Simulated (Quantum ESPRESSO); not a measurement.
# CrCuO2: magnetism against volume, part 2 of 2

Aim: follow moments and order energies of CrCuO2 with volume.

Quantum ESPRESSO 7.5; PBE with U = 3.5 eV on Cr d and U = 6 eV on Cu d (ortho-atomic projectors); plane waves with GBRV 1.5 PBE potentials, no spin-orbit coupling.

So far, absolute magnetization (μB): step 2 (volume 0.92, ferro ++) 3.11; step 3 (Kohn–Sham states 32, start moments [3.0, -1.0, 0.0, 0.0] μB) 3.11.

## Step 5: Volume 1.08, ferro ++

The input, pw.in:

```
&CONTROL
  calculation = 'scf'
  prefix = 'pwscf'
  outdir = './tmp'
  pseudo_dir = './pseudo'
  disk_io = 'nowf'
  tprnfor = .true.
  tstress = .true.
/
&SYSTEM
  ibrav = 0
  celldm(1) = 8
  nat = 4
  ntyp = 3
  ecutwfc = 40
  ecutrho = 280
  nbnd = 33
  occupations = 'smearing'
  smearing = 'fd'
  degauss = 0.00367493
  nspin = 2
  starting_magnetization(1) = 0.2143
  starting_magnetization(2) = 0.0526
  starting_magnetization(3) = 0
/
&ELECTRONS
  conv_thr = 8d-09
  electron_maxstep = 150
  mixing_beta = 0.3
/
ATOMIC_SPECIES
Cr     51.9961 cr_pbe_v1.5.uspp.F.UPF
Cu     63.5460 cu_pbe_v1.2.uspp.F.UPF
O      15.9990 o_pbe_v1.2.uspp.F.UPF
CELL_PARAMETERS alat
   0.3603076418737    0.2080237140261    1.3814176085858
  -0.3603076418737    0.2080237140261    1.3814176085858
   0.0000000000000   -0.4160474280521    1.3814176085858
ATOMIC_POSITIONS crystal
Cr      0.5000000000    0.5000000000    0.5000000000
Cu      0.0000000000    0.0000000000    0.0000000000
O       0.1079200000    0.1079200000    0.1079200000
O       0.8920800000    0.8920800000    0.8920800000
K_POINTS automatic
8 8 8 0 0 0
HUBBARD {ortho-atomic}
U Cr-3d 3.5000
U Cu-3d 6.0000
```

Command:

```console
$ OMP_NUM_THREADS=1 mpirun -n 2 pw.x -nk 2 -in pw.in > pw.out
```

Log:

```text
     [... lines left out ...]
Program PWSCF v.7.5 starts
     [... lines left out ...]
     number of atoms/cell      =            4
     [... lines left out ...]
     number of electrons       =        45.00
     number of Kohn-Sham states=           33
     kinetic-energy cutoff     =      40.0000  Ry
     charge density cutoff     =     280.0000  Ry
     scf convergence threshold =      8.0E-09
     [... lines left out ...]
     12 Sym. Ops., with inversion, found
     [... lines left out ...]
     number of k points=    65  Fermi-Dirac smearing, width (Ry)=  0.0037
     [... lines left out ...]
     iteration # 15     ecut=    40.00 Ry     beta= 0.30
     [... lines left out ...]
     Magnetic moment per site  (integrated on atomic sphere of radius R)
     atom   1 (R=0.199)  charge= 11.0106  magn=  2.5788
     atom   2 (R=0.184)  charge= 16.4231  magn= -0.0044
     atom   3 (R=0.184)  charge=  5.2474  magn= -0.0501
     atom   4 (R=0.184)  charge=  5.2474  magn= -0.0501
     [... lines left out ...]
     Tr[ns(  1)] (up, down, total) =   3.59298  0.51163  4.10461
     [... lines left out ...]
     Tr[ns(  2)] (up, down, total) =   4.76635  4.77407  9.54042
     [... lines left out ...]
     the Fermi energy is    10.4583 ev
!    total energy              =    -643.77303843 Ry
     estimated scf accuracy    <          4.5E-09 Ry
     smearing contrib. (-TS)   =      -0.00000000 Ry
     [... lines left out ...]
     total magnetization       =     3.00 Bohr mag/cell
     absolute magnetization    =     3.26 Bohr mag/cell
     convergence has been achieved in  15 iterations
     [... lines left out ...]
     Total force =     0.020963     Total SCF correction =     0.000004
     [... lines left out ...]
          total   stress  (Ry/bohr**3)                   (kbar)     P=      -32.29
     [... lines left out ...]
```

Wall time 1.7 min (2 MPI ranks of Intel Xeon 6975P-C (Granite Rapids), shared host); peak memory 0.37 GiB; 3.5 min of CPU time.

Read from the output:

* smearing term TS: 2.44e-10 eV
* pressure: -3.229 GPa
* magnetization: 3 μB
* absolute magnetization: 3.257 μB
* final state: ferromagnetic
* largest moment: 2.579 μB

The typed signs were not kept.

## Step 6: What a mistake does

One input was spoiled on purpose, to see how the program answers.

pw.in: that of step 5 with these lines changed.

```diff
@@ -11,3 +11,2 @@
   ibrav = 0
-  celldm(1) = 8
   nat = 4
@@ -27,3 +26,3 @@
   conv_thr = 8d-09
-  electron_maxstep = 150
+  electron_maxstep = 60
   mixing_beta = 0.3
@@ -34,6 +33,6 @@
 O      15.9990 o_pbe_v1.2.uspp.F.UPF
-CELL_PARAMETERS alat
-   0.3603076418737    0.2080237140261    1.3814176085858
-  -0.3603076418737    0.2080237140261    1.3814176085858
-   0.0000000000000   -0.4160474280521    1.3814176085858
+CELL_PARAMETERS angstrom
+   1.4867000000    0.8583466452    5.7000000000
+  -1.4867000000    0.8583466452    5.7000000000
+   0.0000000000   -1.7166932904    5.7000000000
 ATOMIC_POSITIONS crystal
@@ -46,3 +45,2 @@
 HUBBARD {ortho-atomic}
-U Cr-3d 3.5000
-U Cu-3d 6.0000
+U Cr-6f 5.0
```

Log:

```text
     [... lines left out ...]
Program PWSCF v.7.5 starts
     [... lines left out ...]
     Error in routine determine_hubbard_occ (1):
     Mismatch between the requested and available manifolds
 %%%%%%%%%%%%%%%%%%%%%%%%%%%%%%%%%%%%%%%%%%%%%%%%%%%%%%%%%%%%%%%%%%%%%%%%%%%%%%
     stopping ...
```

It took 0.8 s on 2 MPI ranks; peak memory 0.05 GiB.

The input was rejected at the start.

The program's message: “determine_hubbard_occ (1): Mismatch between the requested and available manifolds”

The fault put into the input: a U on a shell that the file lacks.

## Step 7: Trends

The runs not shown differ from these in the moved quantity alone.

States, by row:

| volume | ferro ++ | ferri +- | no spin polarisation |
| --- | --- | --- | --- |
| 0.92 | ferromagnetic | ferromagnetic | non-magnetic |
| 0.96 | ferromagnetic | ferromagnetic | non-magnetic |
| 1 | ferromagnetic | ferromagnetic | non-magnetic |
| 1.04 | ferromagnetic | ferromagnetic | non-magnetic |
| 1.08 | ferromagnetic | ferromagnetic | non-magnetic |

Table of largest site moment, ferro ++ = ferri +- by volume:

| volume (factor) | largest site moment, ferro ++ = ferri +- (μB) |
| --- | --- |
| 0.9200 | 2.42 |
| 0.9600 | 2.46 |
| 1.0000 | 2.50 |
| 1.0400 | 2.54 |
| 1.0800 | 2.58 |

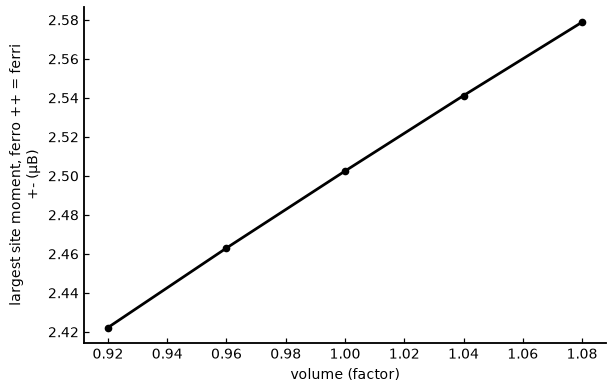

Largest site moment, ferro ++ = ferri +-, plotted against volume.

Table of energy less that of the parallel start by volume; values in meV a seeded atom:

| volume (factor) | ferri +- | no spin polarisation |
| --- | --- | --- |
| 0.9200 | -4.3e-6 | 1681 |
| 0.9600 | -4.7e-6 | 1742 |
| 1.0000 | -4.3e-6 | 1797 |
| 1.0400 | -1.5e-5 | 1848 |
| 1.0800 | -9.4e-6 | 1894 |

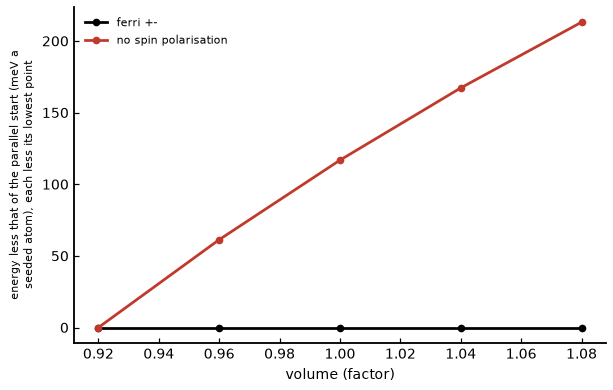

Energy less that of the parallel start, plotted against volume. Each curve is drawn from its own lowest point.

The energy over the lowest by volume; values in meV an atom:

| volume (factor) | ferro ++ | ferri +- | no spin polarisation |
| --- | --- | --- | --- |
| 0.9200 | 122 | 122 | 962 |
| 0.9600 | 55.9 | 55.9 | 927 |
| 1.0000 | 16.9 | 16.9 | 916 |
| 1.0400 | 0 | 0 | 924 |
| 1.0800 | 0.930 | 0.930 | 948 |

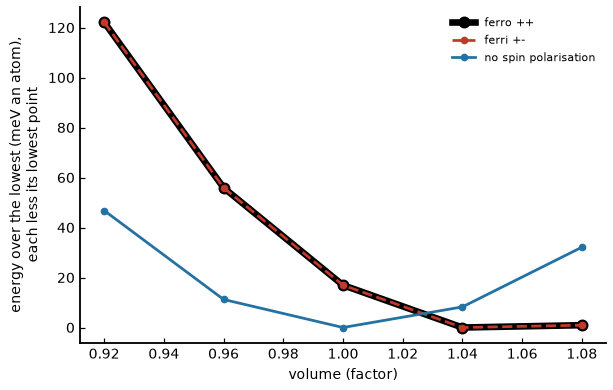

Energy over the lowest, plotted against volume. Each curve is drawn from its own lowest point.

## Step 8: Summary of results

```
moment, parallel start       : 2.42 to 2.58 μB
states met from these starts : ferromagnetic
```

In words: The moment of the parallel start goes from 2.42 μB at 0.92 to 2.58 μB at 1.08. The net moment of the cell goes from 3 to 3 μB. The radius of the spheres follows the nearest distance, so part of the change of the site moments is the spheres'. Some or all runs of the second start lost their moments or typed signs, and their energies are those of the state reached. The largest moment of the start ferri +- lies between 2.42 and 2.58 μB.

[Logs and program files are shortened in this print: banners, set-up blocks, solver, clock and traceback lines can be left out without a mark of their own.]

[Logs are printed without paths, hosts, clocks, repeated set-up lines and the standing remarks that a program may print on its own settings, such as how far it seeks lower states.]

[Hosts, paths, dates, database ids (printed as entryN), source tags and the programs' standing remarks are cut or masked in the printed files.]

[Where a cell is said to come from a database of computed structures, the database is the Materials Project.]
